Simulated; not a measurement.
# Relaxation around Ga on the Ge site in Ge₃N₄

Ga on the Ge site in Ge₃N₄, a crystal with space group P6₃/m: charge state +1, in a supercell of 56 atoms whose total spin moment was set to 2 μB. The atoms were relaxed with PBEsol.

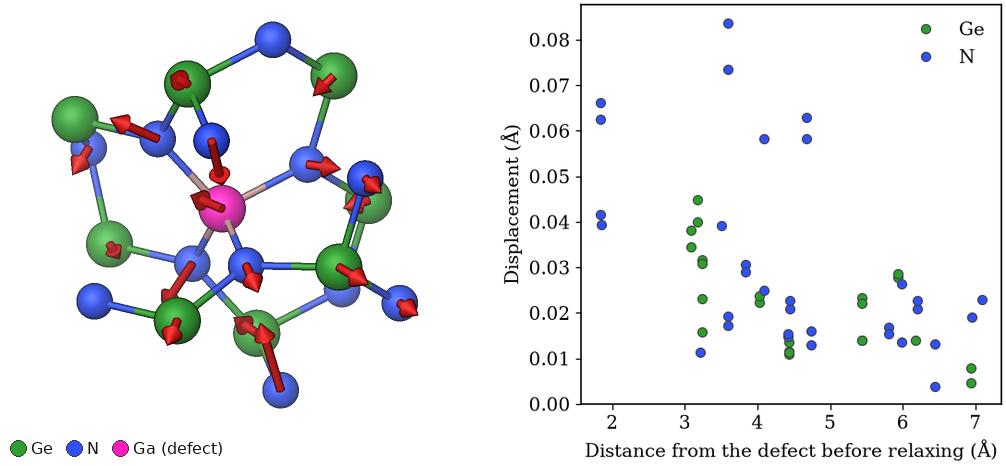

Left: the surroundings of the defect before relaxing, with arrows 18 times as long as the displacements. Right: how far each other atom moves.

The nearest neighbours of the Ga atom are four N. Their distance from it grows from 1.84 to 1.89 Å on average. The largest displacement of another atom is 0.08 Å; beyond 4.0 Å, half the shortest distance between a defect and its periodic image, no atom moves by more than 0.07 Å.

The run (relaxation of atoms, PBEsol, spin-polarised, GaGe23N32, 56 atoms, charge +1, k-mesh 1×1×1, cutoff 420 eV) took 2.8 min on 4 threads of Arm Neoverse V2, shared host.
